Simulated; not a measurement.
## Al2ZnS4 (Fd-3m):H_i (+1), local modes and isotope shifts

Aim: the vibrational modes that H_i brings to Al2ZnS4 (Fd-3m) at charge +1. Model: a cell of 56 host atoms with 1 H put in, relaxed beforehand.

Calculated with an electronic-structure code; plane-wave PAW DFT, PBEsol; finite-displacement force constants among the atoms nearest to a defect, the others at rest.

## 1. Starting point

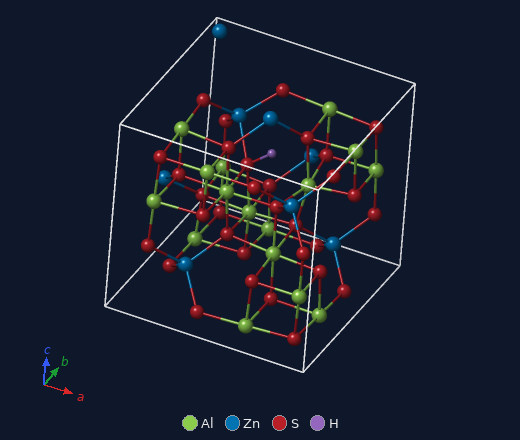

Start, viewed from a free direction; aluminium green, zinc blue, sulfur red, hydrogen purple. Bonds to atoms that aren't drawn are left out.

The cell holds 57 atoms: 16 Al, 8 Zn, 32 S and 1 H. Cell: a = 9.974 Å, b = 9.974 Å, c = 9.974 Å, α = 90.0°, β = 90.0°, γ = 90.0°. It derives from Al2ZnS4 (space group Fd-3m). Nearest the centre at fractional (0.463, 0.537, 0.537): S26 at 1.55 Å, H57 at 1.95 Å, Al1 at 2.11 Å, Al6 at 2.12 Å, S51 at 2.25 Å, Al12 at 2.27 Å, S33 at 2.30 Å, S56 at 2.32 Å. The cell carries charge +1.

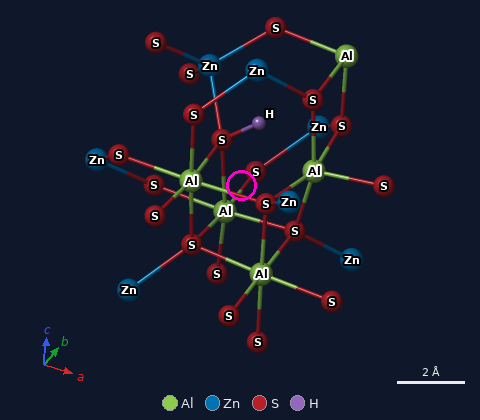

The atoms within 5 Å of the centre. A ring marks the centre wherever it is empty.

The cell's shortest repeat is 10.0 Å.

## 2. Vibrational modes, charge +1

Displacing only the atoms next to the defect is far cheaper than the whole cell and serves for modes that stay there; each atom costs up to six self-consistent solves.

The 5 atoms nearest to the defect's light atom are displaced in turn, the others stay at rest.

phon.qp1/input.yaml

```yaml
crystal:
  lattice:
    - [9.9740448, 0.0, 0.0]
    - [0.0, 9.9740448, 0.0]
    - [0.0, 0.0, 9.9740448]
  atoms:
    - { symbol: Al, position: [0.37236675215, 0.36634094003, 0.62239957997] }
    - { symbol: Al, position: [0.37489608967, 0.87454461078, 0.12130239886] }
    - { symbol: Al, position: [0.87462266096, 0.37279599544, 0.1219011206] }
    - { symbol: Al, position: [0.87551135471, 0.87833650297, 0.62194093965] }
    - { symbol: Al, position: [0.37467099547, 0.12307913729, 0.87245589453] }
    - { symbol: Al, position: [0.37975055414, 0.62463417095, 0.36206899483] }
    - { symbol: Al, position: [0.87531362178, 0.12322090719, 0.3711581682] }
    - { symbol: Al, position: [0.87683980936, 0.62366464359, 0.87589330128] }
    - { symbol: Al, position: [0.12375409763, 0.12439976884, 0.62194886432] }
    - { symbol: Al, position: [0.12502638575, 0.62284896169, 0.12431161886] }
    - { symbol: Al, position: [0.62509079508, 0.12274013112, 0.12078519498] }
    - { symbol: Al, position: [0.6605666022, 0.62007521567, 0.61268589897] }
    - { symbol: Al, position: [0.12400049414, 0.37124053199, 0.8738183165] }
    - { symbol: Al, position: [0.12549550989, 0.87502009195, 0.37025830719] }
    - { symbol: Al, position: [0.6243365283, 0.37112396611, 0.3706211261] }
    - { symbol: Al, position: [0.62585084336, 0.87352668782, 0.87057225021] }
    - { symbol: Zn, position: [0.25027273952, 0.24913372126, 0.2473164203] }
    - { symbol: Zn, position: [0.2320119396, 0.7608321461, 0.75867650006] }
    - { symbol: Zn, position: [0.74808196421, 0.25041839116, 0.74744747247] }
    - { symbol: Zn, position: [0.75033794578, 0.75159763087, 0.24587979902] }
    - { symbol: Zn, position: [-0.00041335021, -0.00171014224, -0.00237033762] }
    - { symbol: Zn, position: [0.00603999369, 0.49240258206, 0.49097085845] }
    - { symbol: Zn, position: [0.50211107854, -0.00360627952, 0.49538463934] }
    - { symbol: Zn, position: [0.50202048039, 0.49550869312, -0.00557193236] }
    - { symbol: S, position: [0.38439252492, 0.11482983367, 0.1135044859] }
    - { symbol: S, position: [0.35576770232, 0.61314623487, 0.62054847966] }
    - { symbol: S, position: [0.88138022679, 0.11698296767, 0.61244460585] }
    - { symbol: S, position: [0.88273541155, 0.61424087725, 0.11548380308] }
    - { symbol: S, position: [0.36508675332, 0.36314592448, 0.86209002517] }
    - { symbol: S, position: [0.36688537772, 0.8628314868, 0.3624498785] }
    - { symbol: S, position: [0.86492171884, 0.3638969283, 0.36228632978] }
    - { symbol: S, position: [0.86556548236, 0.86368353623, 0.86251686076] }
    - { symbol: S, position: [0.38425453186, 0.38551098901, 0.3828759432] }
    - { symbol: S, position: [0.38380140712, 0.88294536307, 0.88068362431] }
    - { symbol: S, position: [0.8833025304, 0.38341173118, 0.8812872382] }
    - { symbol: S, position: [0.8848791064, 0.88265221445, 0.38129420332] }
    - { symbol: S, position: [0.36754387804, 0.12939299204, 0.63042064849] }
    - { symbol: S, position: [0.36832114515, 0.63235834681, 0.12645402934] }
    - { symbol: S, position: [0.86547337731, 0.13223070764, 0.13064791208] }
    - { symbol: S, position: [0.88611040942, 0.63395885429, 0.6318716846] }
    - { symbol: S, position: [0.13350623647, 0.36125458045, 0.63193548751] }
    - { symbol: S, position: [0.1344685563, 0.86357312345, 0.13112501505] }
    - { symbol: S, position: [0.6340676096, 0.36368115852, 0.1306432369] }
    - { symbol: S, position: [0.63496915797, 0.8580215877, 0.62902416655] }
    - { symbol: S, position: [0.13400985008, 0.13176902714, 0.86309228061] }
    - { symbol: S, position: [0.13955910961, 0.63285859624, 0.36441545173] }
    - { symbol: S, position: [0.63446969041, 0.13172761881, 0.3622191524] }
    - { symbol: S, position: [0.63335362878, 0.63140189765, 0.85567224738] }
    - { symbol: S, position: [0.11547079829, 0.38266600418, 0.11396861345] }
    - { symbol: S, position: [0.11365115287, 0.88759519426, 0.61152422253] }
    - { symbol: S, position: [0.61389109682, 0.38799746219, 0.61240006671] }
    - { symbol: S, position: [0.61518485834, 0.88196988184, 0.11078405373] }
    - { symbol: S, position: [0.1162163187, 0.11496674628, 0.38105977039] }
    - { symbol: S, position: [0.11405035383, 0.61318689678, 0.88660115847] }
    - { symbol: S, position: [0.6151862924, 0.11365005729, 0.87947083934] }
    - { symbol: S, position: [0.61736333009, 0.61451632752, 0.38183759151] }
    - { symbol: H, position: [0.4620925652, 0.63450970335, 0.70703143751] }
  host:
    repeats: [1, 1, 1]
    atoms:
      - { symbol: Al, position: [0.375, 0.375, 0.625] }
      - { symbol: Al, position: [0.375, 0.875, 0.125] }
      # ... 54 more atoms of the perfect host
total_charge: 1
basis:
  ecutwfc: 420
  xc_grid: 2
hamiltonian:
  xc: pbesol
kpoints:
  mp_grid: { grid: [1, 1, 1] }
scf:
  occupations: { method: fermi_dirac, width: 0.01 }
  max_iter: 80
output: {}
checkpoint:
  read: "../qp1.relax_smeared.run"
  write: "../phon.qp1.run"
  compress: false
  write_wavefunctions: false
  write_every: 100000
phonons:
  supercell: [1, 1, 1]
  displaced_sites: [11, 17, 25, 47, 56]
```

Run with:

```console
$ dft run input.yaml --threads 4 --pin off --max-ram 7536MiB --backend cpu --events-out ev --progress --plain --runs-dir out
```

Numbers of over 12 decimals in the logs are rounded to 6 here.

Log:

```text
[... repeated set-up lines and file paths are left out, and long positions are rounded to six places ...]
Engine: dft, aarch64-unknown-linux-gnu
Pseudopotentials: kind: paw
Pseudopotential: Al, paw, valence charge 3, recommended cutoff 420 eV (normal), Al.paw
Pseudopotential: Zn, paw, valence charge 12, recommended cutoff 420 eV (normal), Zn.paw
Pseudopotential: S, paw, valence charge 6, recommended cutoff 420 eV (normal), S.paw
Pseudopotential: H, paw, valence charge 1, recommended cutoff 420 eV (normal), H.paw
Functional definition: PBEsol
  exchange = pbesol_x
  correlation = pbesol_c
Crystal: 57 atoms, lattice volume = 992.234 Å³
Basis set: ecut = 420 eV, 19381 PW (Γ), exchange–correlation on 144×144×144 points (8 copies of the dense FFT grid, shifted against one another)
Bands: 225, of which v1, the nominal top of the filled ones, is band 168 counted from 1 (167 counted from 0)
Symmetry: 1 space group operations
k-points: 1
Non-local potential: Al, projectors of the file, l = 0: 2, l = 1: 2, l = 2: 1
Non-local potential: Zn, projectors of the file, l = 0: 2, l = 1: 2, l = 2: 3, l = 3: 1
Non-local potential: S, projectors of the file, l = 0: 2, l = 1: 2, l = 2: 2
Non-local potential: H, projectors of the file, l = 0: 2, l = 1: 1
PAW form: soft (Blöchl's): semilocal exchange-correlation on the pseudo side does not see the compensation charge
PAW frozen core: Al, regenerated for the run's functional, and the local potential with it (the file was generated under x = pbe(κ = 0.804, μ = 0.219515), c = pbe(β = 0.066725))
PAW frozen core: Zn, regenerated for the run's functional, and the local potential with it (the file was generated under x = pbe(κ = 0.804, μ = 0.219515), c = pbe(β = 0.066725))
PAW frozen core: S, regenerated for the run's functional, and the local potential with it (the file was generated under x = pbe(κ = 0.804, μ = 0.219515), c = pbe(β = 0.066725))
PAW one-centre angular grid: Al, 110 points (default); XC on 64 Gauss nodes
PAW one-centre angular grid: Zn, 590 points (default); XC on 64 Gauss nodes
PAW one-centre angular grid: S, 110 points (default); XC on 64 Gauss nodes
PAW one-centre angular grid: H, 110 points (default); XC on 64 Gauss nodes
Initial density: read from a saved state, or passed on in memory by an earlier SCF of this step, an earlier step, the calling program or the single point that the run made first
Initial wavefunctions: those read from a saved state, or passed on in memory by an earlier step or the calling program
Functional: x = pbesol(κ = 0.804, μ = 0.123457), c = pbesol(β = 0.046)
iter 1 solved again at ethr=1.94e-11 eV; its pass at ethr=3.10e-3 eV (dr2=6.53e-8 eV) is discarded
SCF iter   1: F=—  HF=-63036.586602 eV  |F-HF|=—  |Δ(HF+E_count)|=         —  Δρ=2.76e-6  dr2=6.52e-8  ethr=1.94e-11  ⟨swp⟩=2.0  Hψ=626  notcnv=0
preconditioner: auto → Resta (q_TF=auto, 2.278 Å⁻¹)  ε∞=5.2  [insulator: Δε(μ)=2.295 eV  Ē_g=10.602 eV  σ=0.010 eV  W_gap=1.00  n_scr=202 (ndim 8)  ℏωp=21.6 eV  f_vac=0.000  D(μ)=0.00/eV (n_scr^D=0)  ε∞_Penn≈5.2]
SCF iter   2: F=—  HF=-63036.586602 eV  |F-HF|=—  |Δ(HF+E_count)|=   6.78e-9  Δρ=1.50e-6  dr2=2.41e-8  ethr=1.94e-11  ⟨swp⟩=2.0  Hψ=361  notcnv=0
SCF iter   3: F=—  HF=-63036.586602 eV  |F-HF|=—  |Δ(HF+E_count)|=  8.59e-10  Δρ=8.42e-7  dr2=1.09e-8  ethr=7.16e-12  ⟨swp⟩=2.0  Hψ=289  notcnv=0
SCF iter   4: F=—  HF=-63036.586602 eV  |F-HF|=—  |Δ(HF+E_count)|=   4.02e-9  Δρ=2.58e-7  dr2=1.09e-9  ethr=3.25e-12  ⟨swp⟩=2.0  Hψ=355  notcnv=0
SCF iter   5: F=—  HF=-63036.586602 eV  |F-HF|=—  |Δ(HF+E_count)|=  4.15e-10  Δρ=8.58e-8  dr2=6.84e-11  ethr=1.00e-12  ⟨swp⟩=2.0  Hψ=319  notcnv=0
SCF iter   6: F=-63036.586602 eV  HF=-63036.586602 eV  |F-HF|=0.00e0  |Δ(HF+E_count)|=  7.28e-12  Δρ=3.40e-8  dr2=9.51e-12  ethr=1.00e-12  ⟨swp⟩=4.0  Hψ=701  notcnv=0
SCF 1 converged in 6 iterations: F = -63036.586602 eV  dr2 = 9.51e-12
[...]
SCF 6 converged in 9 iterations: F = -63036.586588 eV  dr2 = 2.94e-12
[...]
SCF 7 converged in 10 iterations: F = -63036.586570 eV  dr2 = 2.51e-13
[...]
SCF 8 converged in 9 iterations: F = -63036.586541 eV  dr2 = 4.57e-12
[...]
SCF 9 converged in 10 iterations: F = -63036.586559 eV  dr2 = 2.25e-13
[...]
SCF 10 converged in 9 iterations: F = -63036.586568 eV  dr2 = 2.63e-12
[...]
SCF 11 converged in 10 iterations: F = -63036.586589 eV  dr2 = 1.83e-13
[...]
SCF 12 converged in 9 iterations: F = -63036.586547 eV  dr2 = 3.22e-12
[...]
SCF 13 converged in 10 iterations: F = -63036.586573 eV  dr2 = 2.45e-13
[...]
SCF 14 converged in 9 iterations: F = -63036.586574 eV  dr2 = 5.99e-12
[...]
SCF 27 converged in 10 iterations: F = -63036.586561 eV  dr2 = 8.98e-13
[...]
SCF 28 converged in 9 iterations: F = -63036.586572 eV  dr2 = 3.25e-12
[...]
SCF 29 converged in 10 iterations: F = -63036.586571 eV  dr2 = 7.74e-13
[...]
SCF 30 converged in 9 iterations: F = -63036.586573 eV  dr2 = 3.55e-12
[...]
SCF 31 converged in 10 iterations: F = -63036.586572 eV  dr2 = 8.31e-13
SCF converged after 6 iterations
Free energy (F): -63036.586602 eV
Harris-Foulkes:  -63036.586602 eV  (|F-HF|=0.00e0)
Internal energy: -63036.586602 eV  (E = F + TS)
E sigma→0 (E₀):  -63036.586602 eV
Fermi energy:    7.408184 eV
--- Per-component energies (eV) ---
  E_band       = 309.599183
  E_kinetic    = 4921.291615
  E_local      = -20266.598999  (includes V_loc(G=0)·N_el)
  E_nonlocal   = 5982.462496
  E_hartree    = 8393.777581
  E_xc         = -4826.428199
  E_vxc        = -3730.022989  (∫ρ·V_xc dr)
  E_paw        = -40295.519505  (= ΣΔE_a)
  E_vpaw       = -3385.084246  (= ΣTr[D̂ρ^β])
  E_aug_tail   = -0.004010  (compensation charges beyond the density's cutoff)
  E_ewald      = -16954.235021
  E_core_change = 8.667441  (= ΣΔE_core)
  E_smearing   = -0.000000  (= −TS)
  E_closure    = 0.000000  (closes the sum)
  E_deformation_potential = 13.413782  (in the stress; not in F)
  Σ components = -63036.586602   (vs F -63036.586602, Δ=0.00e0)
--- Forces (eV/Å), atoms counted from 1 ---
  atom   1  Al    -0.00137488    -0.00041789    -0.00199219
  atom   2  Al     0.00156276    -0.00244112    -0.00043880
  [... 3 atoms left out ...]
  atom   6  Al    -0.00259456     0.00028613     0.00979829
  [... 5 atoms left out ...]
  atom  12  Al     0.00256929     0.00033837     0.00017180
  [... 2 atoms left out ...]
  atom  15  Al    -0.00050260     0.00138307    -0.00119686
  [... 10 atoms left out ...]
  atom  26  S     -0.00356518    -0.00410324    -0.00516552
  [... 6 atoms left out ...]
  atom  33  S     -0.00018342    -0.00153364    -0.00111739
  [... 14 atoms left out ...]
  atom  48  S      0.00110253     0.00179327    -0.00215585
  [... 2 atoms left out ...]
  atom  51  S      0.00058142    -0.00166780    -0.00081749
  [... 4 atoms left out ...]
  atom  56  S      0.00216303     0.00020702    -0.00192008
  atom  57  H      0.00350116     0.00127821    -0.00075534
  max |Σ_I F_I| component: 2.22e-6 eV/Å
--- Band table (eV) ---
  k-point 0: bands = ["-7.7531", "-7.1875", "-6.9066", "-6.8455", [... 217 left out ...] "13.5851", "13.5868", "13.6147", "13.6349"]
--- Phonons: 30 displaced members + reference (amplitude 0.0025 Å, Σ member SCF iterations 284) ---
  symmetry images taken by strict's conditions (phonons.symmetry_images: auto; settled by no image being taken that strict refuses)
  force constants formed among 5 of 57 sites (Al 11, Zn 17, S 25, S 47, H 56); the other 52 at rest. The modes move the named sites alone.
  the frequencies, the zero-point energy and the sums are of the block with the acoustic sum rule laid on its rows. Row sums over every site: 1.7e-4 eV/Å² at the most
  transpose residual: 7.5e-5 eV/Å²
  largest component of a force at the reference: 5.2e-3 eV/Å on a named site, 9.8e-3 eV/Å on a site at rest
  frequencies among the named sites at Γ of the cell (cm⁻¹): 121.05 148.37 180.89 193.81 211.98 222.59 240.55 283.11 286.22 300.12 339.07 356.16 497.22 779.03 2243.87
  unstable modes among the named sites: 0
  frequencies as built, with no sum rule (cm⁻¹): 121.05 148.37 180.89 193.80 211.98 222.59 240.55 283.11 286.22 300.12 339.07 356.16 497.23 779.03 2243.87
  zero-point energy: 0.397001 eV/cell   skipped modes (ω ≤ 0): 0
  not written: the harmonic force-constant file, the file of eigenvectors (these modes' are written with the force constants), the density of states and the dispersion, which are of every site
```

It took 3 min on 4 threads of Arm Neoverse V1, shared host; peak memory 1.1 GiB; 12 min of CPU time.

In the SCF lines HF is the Harris–Foulkes energy and dr2 the Hartree energy of the density residual, in eV; the loop may stop once dr2 is under the threshold and the program's other checks hold. Hψ counts applications of the Hamiltonian.

Frequencies (cm⁻¹): 121, 148, 181, 194, 212, 223, 241, 283, 286, 300, 339, 356, 497, 779, 2244.

The highest modes, neighbours within 0.3 cm⁻¹ together, with the atoms that hold the largest share of the mass-weighted motion:

```tsv
mode (cm⁻¹)	modes	mostly on	share
2244	1	H57	0.97
779	1	H57	0.97
497	1	H57	0.93
356	1	Al12	0.95
339	1	S48	0.69
300	1	Al12	0.79
286	1	Al12	0.51
283	1	S26	0.69
241	1	S48	0.87
223	1	S48	0.83
212	1	S26	0.94
194	1	Zn18	0.99
```

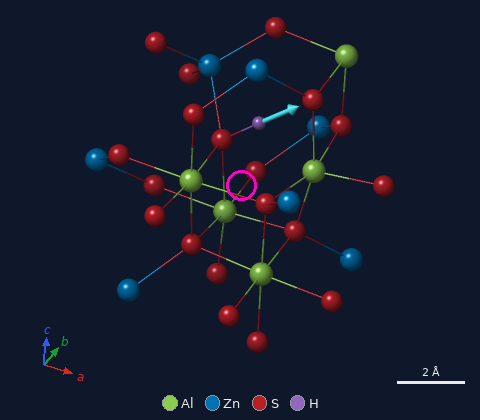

Displacements in the mode at 2244 cm⁻¹; arrows are exaggerated. A ring marks the centre wherever it is empty.

The same force constants with one atom's mass changed (harmonic; one of equivalent atoms and modes; a selection: the three modes with most weight on each atom were tried, and rows pass where the shift fits the atom's share). 0.113 u is the muon, whose zero-point motion makes the harmonic value poor.

```tsv
atom	mass (u)	new mass (u)	mode (cm⁻¹)	with the new mass (cm⁻¹)	old over new
H57	1.008	0.113	2244	6595	0.340
H57	1.008	0.113	779	2298	0.339
H57	1.008	0.113	497	1441	0.345
H57	1.008	2.014	2244	1613	1.391
H57	1.008	2.014	779	560	1.392
H57	1.008	2.014	497	368	1.352
H57	1.008	3.016	2244	1338	1.677
H57	1.008	3.016	779	466	1.670
H57	1.008	3.016	497	320	1.551
S48	32.060	33.968	339	333	1.019
S26	32.060	33.968	283	277	1.023
S48	32.060	33.968	241	234	1.026
S48	32.060	33.968	223	217	1.024
S26	32.060	33.968	212	206	1.028
S26	32.060	33.968	148	145	1.021
```

## 3. Results

```json
{
  "atoms displaced": "5",
  "highest modes": "2244, 779, 497, 356 cm⁻¹",
  "highest mode lies on": "H57, share 0.97"
}
```

What this shows: The highest mode among the displaced atoms lies at 2244 cm⁻¹, with a share of 0.97 on H57. More than 3 % above the host's highest zone-centre mode (472 cm⁻¹, from a linear-response run of the host's unit cell, which may be at another functional or a lower cutoff, so it is good to some per cent) lie 2244 cm⁻¹ (H57), 779 cm⁻¹ (H57), 497 cm⁻¹ (H57). A mode above the host's spectrum can't spread into the crystal, and holding atoms can only lower the highest mode, so that one is local unless the host has higher modes off the zone centre. In the relaxed cell the nearest neighbours of H57 are S26 at 1.38 Å, Al12 at 2.20 Å and S48 at 2.26 Å. Deuterium moves the 2244 cm⁻¹ mode to 1613 cm⁻¹, a ratio of 1.391 against √2 = 1.414 for a hydrogen on a fixed wall. These values are harmonic: anharmonicity lowers a free stretch of hydrogen by some per cent, and for hydrogen in a short hydrogen bond or a bridge it is much larger. Limits: harmonic modes at zero temperature, the far atoms held, one cell of 57 atoms sampled at the zone centre, and PBEsol's own bond lengths, which move frequencies by a few per cent.

[Logs are printed without paths, hosts, clocks, repeated set-up lines and the standing remarks that a program may print on its own settings, such as how far it seeks lower states.]

[Hosts, paths, dates, database ids (printed as entryN), source tags and the programs' standing remarks are cut or masked in the printed files.]

[For some hosts the program warned that the k-mesh of the response run may be too coarse for force constants and the static dielectric constant; such warnings are not shown here.]
